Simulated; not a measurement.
# Sc3CoC4: one cell, many SCF starts

Is Sc3CoC4 magnetic at this level, in which order, and do all starts find it? Single-point runs from several starts follow. System: Sc$_{3}$CoC$_{4}$, its deposited structure (space group Immm); the cell holds 8 atoms. Source: COD entry 2300713; the sample's temperature and pressure aren't taken into account.

Method: DFT r2SCAN, PAW, plane waves, scalar-relativistic.

**1. The system as given**

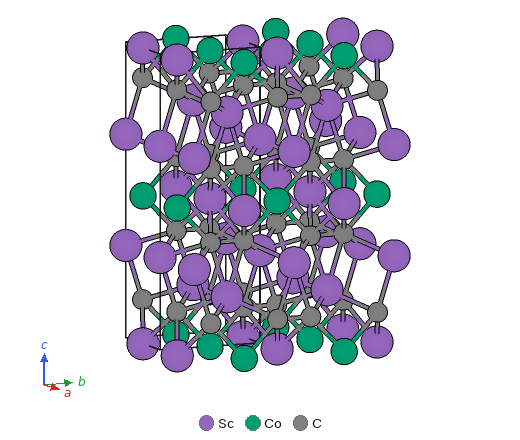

Start, viewed slightly off an axis; scandium purple, cobalt teal, carbon grey. 2×2×1 cells are drawn. Atoms on the faces are drawn again on the opposite ones. The cell drawn here is the conventional one.

Structure file:

```xyz
8
Lattice="-1.6915 2.1850 5.9910 1.6915 -2.1850 5.9910 1.6915 2.1850 -5.9910" Properties=species:S:1:pos:R:3 pbc="T T T"
Sc    1.6915    0.0000    0.0000
Sc    0.0000    0.0000    8.2443
Sc    0.0000    0.0000    3.7377
Co    0.0000    2.1850    0.0000
C     1.6915   -1.4583    4.4941
C     1.6915    1.4583    4.4941
C     0.0000    3.6433    1.4969
C     0.0000    0.7267    1.4969
```

In tables a label like C8 counts atoms in the order of input.yaml; a structure file may count by element.

Planned first: usual moment, plain SCF; no spin polarisation; spin on, no moments given (the program may seed its own), plain SCF. Further starts follow from what these give.

“Plain SCF” means no search for lower states. Ends within 0.2 meV/atom and 0.1 μB count as one state.

Site moments are integrals over atomic spheres and don't add up to the total.

**2. Usual moment, plain SCF**

input.yaml

```yaml
crystal:
  lattice:
    - [-1.6915, 2.185, 5.991]
    - [1.6915, -2.185, 5.991]
    - [1.6915, 2.185, -5.991]
  atoms:
    - { symbol: Sc, position: [0.0, 0.5, 0.5] }
    - { symbol: Sc, position: [0.68806, 0.68806, 0.0] }
    - { symbol: Sc, position: [0.31194, 0.31194, 0.0] }
    - { symbol: Co, position: [0.5, 0.0, 0.5], spin: 3.0 }
    - { symbol: C, position: [0.04137, 0.87507, 0.1663] }
    - { symbol: C, position: [0.70877, 0.87507, 0.8337] }
    - { symbol: C, position: [0.95863, 0.12493, 0.8337] }
    - { symbol: C, position: [0.29123, 0.12493, 0.1663] }
magnetization:
  spin_polarized: true
hamiltonian:
  xc: r2scan
  pseudopotentials: { kind: paw }
basis:
  ecutwfc: 500
kpoints:
  mp_grid: { grid: [3, 4, 5] }
scf:
  occupations: { method: fermi_dirac, width: 0.1 }
  lower_state_search: "off"
output:
  forces: true
  stress: true
  write_density: true
  write_potential: true
  elf: true
  volumetric_format: npy
```

On the command line:

```sh
> dft run input.yaml --threads 2 --pin off --max-ram 5120MiB --backend cpu --events-out ev --progress --plain --runs-dir out
```

Log:

```text
Warning: crystal.symmetry: narrowed to the stabiliser of the k-point mesh — unitary ops 8 → 2; excluded 6 operations that carry a point of the 3×4×5 mesh (shift [0, 0, 0]) off the mesh (the run samples exactly the mesh kpoints.mp_grid names, as under crystal.symmetry.detect: false, and its converged state has the mesh's symmetry, not the crystal's; ε∞, the Born charges and the force constants of a linear response (`dielectric:` by the response, `phonons.method: dfpt`) are averaged over those of the crystal's operations that the state keeps within a tolerance, where `mesh_tensors`, `unaveraged_element` or `gamma_mean_max_change_ev_ang2` stands beside them; a row that `dielectric.field_direction` solves alone is averaged likewise, with nothing beside; a Γ-centred mesh of equal divisions is mapped onto itself by every operation and keeps the whole group, as does a half-shifted one under kpoints.further_shifts: images)
basis.fft_grid_basis auto: the FFT boxes are laid along the combinations [[1, -1, 0], [0, 1, 0], [0, 1, 1]] of the cell's own vectors, 5.526, 6.598 and 3.383 Å long. The dense box has 45×50×25 points. Along the cell's own vectors, as sized, it would have 50×50×50, 2.22 times as many. [...]
Engine: dft, aarch64-unknown-linux-gnu
Pseudopotentials: kind: paw
Pseudopotential: Sc, paw, valence charge 11, recommended cutoff 500 eV (meta_gga), Sc.paw
Pseudopotential: Co, paw, valence charge 17, recommended cutoff 500 eV (meta_gga), Co.paw
Pseudopotential: C, paw, valence charge 4, recommended cutoff 500 eV (meta_gga), C.paw
Functional definition: r2SCAN
  parameter k0 = 0.174
  parameter k1 = 0.065
  parameter a1 = 4.9479
  exchange = r2scan_x(k0 = k0, k1 = k1, a1 = a1)
  correlation = r2scan_c
Crystal: 8 atoms, lattice volume = 88.569 Å³
Basis set: ecut = 500 eV, 2213 PW (Γ), FFT grids on a1−a2, a2, a2+a3, exchange–correlation on 180×200×100 points (64 copies of the dense FFT grid, shifted against one another)
Bands: 43, of which v1, the nominal top of the filled ones, is band 33 counted from 1 (32 counted from 0)
Symmetry: 2 space group operations
k-points: 31 of 60
Non-local potential: Sc, projectors of the file, l = 0: 3, l = 1: 2, l = 2: 3, l = 3: 1
Non-local potential: Co, projectors of the file, l = 0: 3, l = 1: 2, l = 2: 3, l = 3: 1
Non-local potential: C, projectors of the file, l = 0: 2, l = 1: 2, l = 2: 1
PAW form: soft (Blöchl's): semilocal exchange-correlation on the pseudo side does not see the compensation charge
PAW frozen core: Sc, regenerated for the run's functional (the file was generated under x = pbe(κ = 0.804, μ = 0.2195149727645171), c = pbe(β = 0.06672455060314922))
PAW frozen core: Co, regenerated for the run's functional (the file was generated under x = pbe(κ = 0.804, μ = 0.2195149727645171), c = pbe(β = 0.06672455060314922))
PAW frozen core: C, regenerated for the run's functional (the file was generated under x = pbe(κ = 0.804, μ = 0.2195149727645171), c = pbe(β = 0.06672455060314922))
PAW one-centre angular grid: Sc, 590 points (default); XC on 160 Gauss nodes
PAW one-centre angular grid: Co, 590 points (default); XC on 160 Gauss nodes
PAW one-centre angular grid: C, 302 points (default); XC on 239 of its mesh's 2573 points in the sphere
Initial density: superposition of atomic densities (chi_scale 0.1, normalization cell, long waves kept (reshape's long-wave potential 0.06 eV rms))
Starting moments: Σ|m| = 3 μB on 1 of 8 sites
Initial wavefunctions: pseudopotential atomic-orbital guess
Functional: x = r2scan, c = r2scan; τ floored in thin density (d = 2e-4 eV/Å³)
SCF iter   1: F=-12537.302146 eV  HF=-12565.203964 eV  |F-HF|=2.79e1  |Δ(HF+E_count)|=         —  Δρ=1.01e-1 (↑9.45e-2 ↓1.01e-1)  dr2=3.31e1  dr2_τ=3.84e-1  dr2_m=3.68e-2  M=2.618 μB ∫|m|=3.232 μB  β_m=0.30  ethr=3.10e-3  ⟨swp⟩=4.9  Hψ=9096  notcnv=0
preconditioner: auto → Kerker (q_TF=auto, 2.598 Å⁻¹)  [metal: Δε(μ)=0.018 eV  Ē_g=8.601 eV  σ=0.100 eV  W_gap=0.04  n_scr=32 (ndim 8)  ℏωp=23.0 eV  f_vac=0.000  D(μ)=3.63/eV (n_scr^D=32)]
spin=Collinear: Kerker preconditioning applied to the charge; magnetization (m = ρ↑ − ρ↓) channel mixes plain (no charge-response kernel on spin).
SCF iter   2: F=-12540.660163 eV  HF=-12565.517479 eV  |F-HF|=2.49e1  |Δ(HF+E_count)|=   3.14e-1  Δρ=1.86e-1 (↑2.89e-2 ↓1.86e-1)  dr2=2.80e1  dr2_τ=1.43e-1  dr2_m=6.33e0  M=0.848 μB ∫|m|=1.373 μB  β_m=0.30  ethr=3.10e-3  ⟨swp⟩=3.6  Hψ=7166  notcnv=0  defer=56  κ⁻¹=1.0e0(r=1)
SCF iter   3: F=-12563.220886 eV  HF=-12563.464774 eV  |F-HF|=2.44e-1  |Δ(HF+E_count)|=    2.05e0  Δρ=4.34e-2 (↑4.34e-2 ↓3.56e-2)  dr2=1.54e0  dr2_τ=7.83e-2  dr2_m=9.74e-1  M=1.715 μB ∫|m|=2.463 μB  β_m=0.30  ethr=3.10e-3  ⟨swp⟩=2.6  Hψ=6109  notcnv=0  defer=123  κ⁻¹=2.3e-3(r=2)
SCF iter   4: F=-12563.749820 eV  HF=-12563.602039 eV  |F-HF|=1.48e-1  |Δ(HF+E_count)|=   1.37e-1  Δρ=5.74e-2 (↑3.68e-2 ↓5.74e-2)  dr2=5.68e-1  dr2_τ=6.24e-2  dr2_m=1.75e0  M=1.504 μB ∫|m|=2.284 μB  β_m=0.30  ethr=2.33e-3  ⟨swp⟩=2.3  Hψ=4855  notcnv=0  defer=98  κ⁻¹=3.3e-4(r=3)
SCF iter   5: F=-12563.756832 eV  HF=-12563.846547 eV  |F-HF|=8.97e-2  |Δ(HF+E_count)|=   2.45e-1  Δρ=5.21e-2 (↑3.12e-2 ↓5.21e-2)  dr2=5.58e-1  dr2_τ=4.77e-2  dr2_m=1.38e0  M=1.361 μB ∫|m|=2.131 μB  β_m=0.73  ethr=8.60e-4  ⟨swp⟩=2.1  Hψ=3280  notcnv=0  defer=97
Mixer restart at iter 5: flushing history
spin-set hold released at iteration 5 (the charge has settled, or the pull on large starting moments outlasts its swing): the magnetisation degrees of freedom join the quasi-Newton model from the next iteration; the mixer history was flushed
SCF iter   6: F=-12564.118585 eV  HF=-12563.959368 eV  |F-HF|=1.59e-1  |Δ(HF+E_count)|=   1.13e-1  Δρ=1.87e-2 (↑1.87e-2 ↓1.38e-2)  dr2=8.49e-2  dr2_τ=8.62e-3  dr2_m=1.93e-1  M=1.298 μB ∫|m|=2.094 μB  β_m=1.20  ethr=8.46e-4  ⟨swp⟩=2.1  Hψ=4564  notcnv=0  defer=97  κ⁻¹=1.0e0(r=1)
SCF iter   7: F=-12563.814522 eV  HF=-12564.040527 eV  |F-HF|=2.26e-1  |Δ(HF+E_count)|=   8.12e-2  Δρ=2.07e-2 (↑3.67e-3 ↓2.07e-2)  dr2=5.33e-1  dr2_τ=1.18e-3  dr2_m=7.99e-2  M=1.116 μB ∫|m|=1.875 μB  β_m=1.20  ethr=1.29e-4  ⟨swp⟩=2.1  Hψ=5475  notcnv=0  defer=96  κ⁻¹=2.9e-1(r=2)
SCF iter   8: F=-12564.129909 eV  HF=-12564.092163 eV  |F-HF|=3.77e-2  |Δ(HF+E_count)|=   5.16e-2  Δρ=1.10e-2 (↑4.66e-3 ↓1.10e-2)  dr2=1.55e-1  dr2_τ=4.52e-4  dr2_m=3.55e-2  M=1.099 μB ∫|m|=1.824 μB  β_m=1.20  ethr=1.29e-4  ⟨swp⟩=2.0  Hψ=3665  notcnv=0  defer=93  κ⁻¹=1.2e-3(r=3)
SCF iter   9: F=-12564.281992 eV  HF=-12564.288285 eV  |F-HF|=6.29e-3  |Δ(HF+E_count)|=   1.96e-1  Δρ=5.87e-3 (↑5.87e-3 ↓3.74e-3)  dr2=4.52e-2  dr2_τ=4.79e-4  dr2_m=2.02e-3  M=0.816 μB ∫|m|=1.284 μB  β_m=1.20  ethr=1.29e-4  ⟨swp⟩=2.2  Hψ=5637  notcnv=0  defer=95  κ⁻¹=2.4e-4(r=4)
[... 20 lines left out ...]
SCF iter  29: F=-12564.366497 eV  HF=-12564.366497 eV  |F-HF|=2.52e-8  |Δ(HF+E_count)|=   7.96e-7  Δρ=7.10e-6 (↑3.41e-6 ↓7.10e-6)  dr2=5.33e-8  dr2_τ=7.25e-10  dr2_m=3.84e-9  M=0.001 μB ∫|m|=0.001 μB  β_m=1.20  ethr=1.52e-10  ⟨swp⟩=13.1  Hψ=19518  notcnv=0  κ⁻¹=9.4e-7(r=8)
iter 30 did not close the SCF: its close was put off for a magnetic moment that had not settled (scf_convergence_deferred on its scf_iter line)
SCF iter  30: F=-12564.366497 eV  HF=-12564.366497 eV  |F-HF|=3.86e-8  |Δ(HF+E_count)|=   1.22e-8  Δρ=3.52e-6 (↑3.52e-6 ↓2.76e-6)  dr2=7.01e-9  dr2_τ=1.25e-10  dr2_m=6.15e-9  M=0.001 μB ∫|m|=0.001 μB  β_m=1.20  ethr=8.08e-11  ⟨swp⟩=6.0  Hψ=14808  notcnv=0  κ⁻¹=2.9e-5(r=8)
iter 31 did not close the SCF: its close was put off for a magnetic moment that had not settled (scf_convergence_deferred on its scf_iter line)
SCF iter  31: F=-12564.366497 eV  HF=-12564.366497 eV  |F-HF|=6.62e-9  |Δ(HF+E_count)|=   1.03e-7  Δρ=1.15e-6 (↑6.62e-7 ↓1.15e-6)  dr2=8.55e-10  dr2_τ=2.53e-11  dr2_m=3.82e-10  M=0.000 μB ∫|m|=0.000 μB  β_m=0.66  ethr=1.06e-11  ⟨swp⟩=5.9  Hψ=15813  notcnv=0  κ⁻¹=1.8e-5(r=8)
iter 32 did not close the SCF: its close was put off for a magnetic moment that had not settled (scf_convergence_deferred on its scf_iter line)
SCF iter  32: F=-12564.366497 eV  HF=-12564.366497 eV  |F-HF|=2.20e-9  |Δ(HF+E_count)|=   1.01e-8  Δρ=4.64e-7 (↑4.64e-7 ↓4.23e-7)  dr2=3.01e-10  dr2_τ=5.72e-12  dr2_m=6.63e-11  M=0.000 μB ∫|m|=0.000 μB  β_m=1.20  ethr=1.30e-12  ⟨swp⟩=5.1  Hψ=14305  notcnv=0  κ⁻¹=2.7e-6(r=8)
iter 33 did not close the SCF: its close was put off for a magnetic moment that had not settled (scf_convergence_deferred on its scf_iter line)
SCF iter  33: F=-12564.366497 eV  HF=-12564.366497 eV  |F-HF|=7.46e-10  |Δ(HF+E_count)|=   1.76e-9  Δρ=5.43e-7 (↑5.43e-7 ↓1.82e-7)  dr2=1.78e-10  dr2_τ=1.46e-12  dr2_m=8.47e-11  M=-0.000 μB ∫|m|=0.000 μB  β_m=1.20  ethr=1.00e-12  ⟨swp⟩=5.1  Hψ=14043  notcnv=0  κ⁻¹=3.3e-6(r=8)
SCF iter  34: F=-12564.366497 eV  HF=-12564.366497 eV  |F-HF|=1.18e-10  |Δ(HF+E_count)|=   1.97e-9  Δρ=1.98e-7 (↑1.98e-7 ↓1.25e-7)  dr2=3.76e-11  dr2_τ=3.82e-13  dr2_m=5.70e-12  M=-0.000 μB ∫|m|=0.000 μB  ethr=1.00e-12  ⟨swp⟩=5.0  Hψ=13486  notcnv=0
WARN: the starting moments were not kept: the SCF closed with an absolute magnetisation of 4.5e-5 μB, where they sum to 3 μB in size (1 site). That is at most 0.1 of that sum. Measured as dr2_m measures the in/out step, that magnetisation stands 2.4e-9 eV from none, at or under the dr2_threshold of 1.0e-7 eV: it is no larger than a step whose dr2_m would equal this threshold. The system may hold no moment; this SCF shows only that its start led to no more than that. To try another start: raise the starting moments (crystal.atoms[].spin, magnetization.per_species, magnetization.initial_magnetization, or on a non-collinear deck that types none of these the spinor_matrix: blocks that start its atoms; where the total moment is fixed, keep their sum and leave initial_magnetization as it is; typed ones take the place of any that the run laid by itself, positive ones on a crystal's lanthanoids without a Hubbard term where scf.initial_density.shell_occupations: [] is typed) or, if the notice of its spin-set hold's release reads "site moments contracting" or "site moments show no strong build", lengthen the hold (scf.mixing.spin_hold: { on: { confirm: 4 } }). Each may lead to a state that holds a moment. A second SCF, from the converged charge density, with the starting moments and any scf.initial_density.shell_occupations laid on it anew, would have followed, and was not run: the deck does not ask for one (magnetization.retry_lost_moments is false, the default). To let it run, set magnetization.retry_lost_moments: true and run the deck again, where that key's refused combinations let it; where memory then withholds it, that run's warning says so.
SCF 1 converged in 34 iterations: F = -12564.366497 eV  dr2 = 3.76e-11
this state was not tested for a lower state beside it, because the mixer in use, unlike msr1, does not test its closes by its own steps (another_mixer; see scf.mixing.algorithm and scf.lower_state_search)
SCF converged after 34 iterations
Magnetization: -0.0000 μB (33.0000 up, 33.0000 down)
Absolute magnetization: 0.0000 μB (∫|ρ↑−ρ↓|, with the PAW one-centre terms)
Spin contamination: 0.0000 ħ² per cell (⟨S²⟩ above its minimum at these occupations)
Per-site moments (μB) at R_I (Å): [(-8.601055914679968e-7, 0.9787690195837134), (7.13192759075897e-7, 0.9717081383377715), (7.131927590717346e-7, 0.9717081383377717), (-2.8562242700619315e-5, 0.862045239403428), (-4.641236438621821e-7, 0.599553075), (-5.950035937976787e-8, 0.599553075), (-4.641236438309816e-7, 0.599553075), (-5.9500359420349817e-8, 0.599553075)]
Free energy (F): -12564.366497 eV
Harris-Foulkes:  -12564.366497 eV  (|F-HF|=1.18e-10)
Internal energy: -12564.282183 eV  (E = F + TS)
E sigma→0 (E₀):  -12564.324340 eV
Entropy (-TS):   -0.084313 eV (-10.539 meV/atom)
Fermi energy:    13.540920 eV
--- Per-component energies (eV) ---
  E_band       = -659.249869
  E_kinetic    = 1604.014526
  E_local      = -6257.003849  (includes V_loc(G=0)·N_el)
  E_nonlocal   = 800.430675
  E_hartree    = 2477.835209
  E_xc         = -654.962280
  E_vxc        = -925.959509  (∫ρ·V_xc dr)
  E_paw        = -4815.355658  (= ΣΔE_a)
  E_vpaw       = -892.884793  (= ΣTr[D̂ρ^β])
  E_aug_tail   = 0.000060  (compensation charges beyond the density's cutoff)
  E_vtau       = 56.482927  (kinetic-family band-sum trace: ∫τ·v_τ [+ j·A + Jᵃ·Aᵃ] dr)
  E_ewald      = -5718.131089
  E_core_change = -1.109777  (= ΣΔE_core)
  E_smearing   = -0.084313  (= −TS)
  E_closure    = 0.000000  (closes the sum)
  Σ components = -12564.366497   (vs F -12564.366497, Δ=0.00e0)
--- Forces (eV/Å), atoms counted from 1 ---
  atom   1  Sc     0.00000000     0.00000000     0.00000000
  atom   2  Sc     0.00355875    -0.00170937    -0.04378331
  atom   3  Sc    -0.00355875     0.00170937     0.04378331
  atom   4  Co     0.00000000     0.00000000     0.00000000
  atom   5  C      0.00099334    -0.09461038     0.14461117
  atom   6  C      0.00130212     0.08610419     0.15894322
  atom   7  C     -0.00099334     0.09461038    -0.14461117
  atom   8  C     -0.00130212    -0.08610419    -0.15894322
  max |Σ_I F_I| component: 2.78e-17 eV/Å
--- Stress (GPa, compression-positive) ---
        2.060815      -0.024173       0.008321
       -0.024174      -3.503443       0.030105
        0.008321       0.030105      -1.994327
  P = ⅓ Tr σ = -1.1457 GPa (-11.457 kbar)
--- Band table (eV; the first three rows and the last of 62) ---
  k-point 0 ↑: bands = ["-84.9008", "-46.8598", "-46.7833", "-46.5510", "-37.4257", "-37.3493", "-37.2703", "-15.2783", "-15.2603", "-15.1151", "-15.1131", "-15.0482", "-15.0105", "-14.9429", "-14.9313", "-14.8142", "-2.2620", "-1.0930", "5.7159", "5.9314", "6.6866", "6.8090", "8.0392", "9.3373", "9.9658", "10.2206", "10.5724", "11.0365", "11.6058", "12.0790", "12.4183", "13.7117", "14.1430", "14.3319", "14.3477", "14.5402", "14.9193", "15.4920", "16.6276", "17.1114", "17.2399", "17.8785", "18.1325"]
  k-point 1 ↑: bands = ["-84.9007", "-46.8598", "-46.7832", "-46.5528", "-37.4067", "-37.3565", "-37.2652", "-15.3286", "-15.2093", "-15.2046", "-15.0879", "-15.0705", "-15.0276", "-14.9865", "-14.9447", "-14.8313", "-1.8431", "-1.1130", "4.7475", "5.3261", "7.3028", "8.3168", "8.5963", "8.9381", "9.0005", "9.8643", "11.0080", "11.3171", "11.5573", "11.8290", "12.1328", "12.7982", "13.6834", "13.7985", "15.0701", "15.0890", "15.4747", "16.1875", "16.9791", "17.1004", "17.5405", "17.9475", "18.0369"]
  k-point 2 ↑: bands = ["-84.9006", "-46.8596", "-46.7829", "-46.5556", "-37.3753", "-37.3680", "-37.2582", "-15.3434", "-15.3142", "-15.2148", "-15.1860", "-15.1203", "-15.0204", "-15.0035", "-14.9383", "-14.8109", "-1.2644", "-1.2298", "4.1107", "5.3411", "7.7856", "8.4455", "8.7497", "8.8459", "9.4879", "9.8534", "10.5792", "10.7366", "11.4446", "11.9064", "12.4869", "12.8289", "12.8928", "13.5258", "14.8353", "15.2319", "16.2232", "16.6704", "17.0873", "17.4239", "17.6303", "17.7078", "17.8780"]
  k-point 30 ↓: bands = ["-84.9006", "-46.8595", "-46.7829", "-46.5562", "-37.3798", "-37.3656", "-37.2533", "-15.3302", "-15.3055", "-15.2061", "-15.2043", "-15.0919", "-15.0548", "-15.0296", "-14.9329", "-14.8171", "-1.2665", "-1.2379", "5.1225", "5.6306", "7.1748", "7.8116", "8.1088", "8.6817", "8.8036", "9.6050", "11.1180", "11.4505", "11.5257", "11.8321", "12.2394", "12.6319", "12.7714", "13.1187", "14.3909", "15.6127", "16.1583", "16.4890", "17.2654", "17.6916", "17.7133", "17.9679", "18.1072"]
```

Wall time 78 s (2 threads of Arm Neoverse V2, shared host); peak memory 0.78 GiB.

Result: non-magnetic, no gap on the k-mesh.

Axes a, b and c in the maps are those of this run's conventional cell (a, b, c = 3.383, 4.370, 11.982 Å).

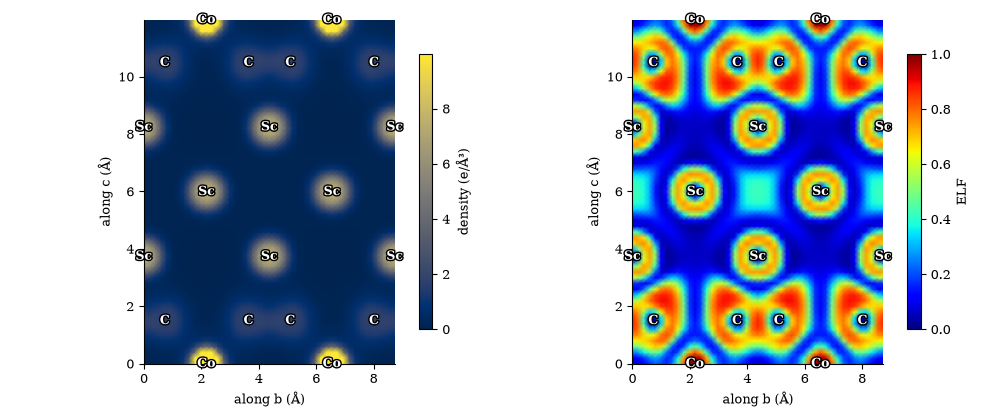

Density (left) and ELF (right) in a lattice plane of the grid's cell (edges 4.37 and 11.98 Å, at 0.000 of the third edge), which holds Sc and Co and C. Only atoms in the plane are labelled; the density scale stops at 9.98 e/Å³. Both are smooth fields of the valence electrons: close to the nuclei they are not physical.

Outside the cores ELF peaks at 0.90 beside C, off the lines to its neighbours, 0.8 Å from C; 0.88 on the C–C line, 0.7 Å from C; 0.83 on the C–Co line, 0.7 Å from C.

**3. No spin polarisation**

input.yaml, as its differences from that of step 2:

```diff
@@ -9,3 +9,3 @@
     - { symbol: Sc, position: [0.31194, 0.31194, 0.0] }
-    - { symbol: Co, position: [0.5, 0.0, 0.5], spin: 3.0 }
+    - { symbol: Co, position: [0.5, 0.0, 0.5] }
     - { symbol: C, position: [0.04137, 0.87507, 0.1663] }
@@ -14,4 +14,2 @@
     - { symbol: C, position: [0.29123, 0.12493, 0.1663] }
-magnetization:
-  spin_polarized: true
 hamiltonian:
```

On the command line:

```sh
> dft run input.yaml --threads 2 --pin off --max-ram 5120MiB --backend cpu --events-out ev --progress --plain --runs-dir out
```

Log (excerpt; [...] marks lines left out):

```text
[... 15 lines as in an earlier run ...]
Bands: 41, of which v1, the nominal top of the filled ones, is band 33 counted from 1 (32 counted from 0)
[... 12 lines as in an earlier run ...]
[...]
[... 2 lines as in an earlier run ...]
SCF iter   1: F=-12563.677216 eV  HF=-12564.159050 eV  |F-HF|=4.82e-1  |Δ(HF+E_count)|=         —  Δρ=3.12e-2  dr2=8.76e-1  dr2_τ=5.49e-1  ethr=1.77e-3  ⟨swp⟩=4.5  Hψ=4633  notcnv=0  defer=5
[...]
SCF iter  11: F=-12564.366497 eV  HF=-12564.366497 eV  |F-HF|=2.12e-8  |Δ(HF+E_count)|=   1.61e-8  Δρ=6.12e-6  dr2=3.19e-8  dr2_τ=1.13e-9  ethr=1.52e-10  ⟨swp⟩=9.4  Hψ=7745  notcnv=0
[...]
SCF converged after 11 iterations
Free energy (F): -12564.366497 eV
[...]
E sigma→0 (E₀):  -12564.324340 eV
Entropy (-TS):   -0.084313 eV (-10.539 meV/atom)
Fermi energy:    13.540908 eV
[... 37 lines left out: energy terms, forces, stress, bands ...]
```

It took 14 s on 2 threads of Arm Neoverse V2, shared host; peak memory 0.68 GiB.

Nothing new: the 11 iterations lead to the state found in step 2 (non-magnetic).

(Part 1 of 2 ends here.)
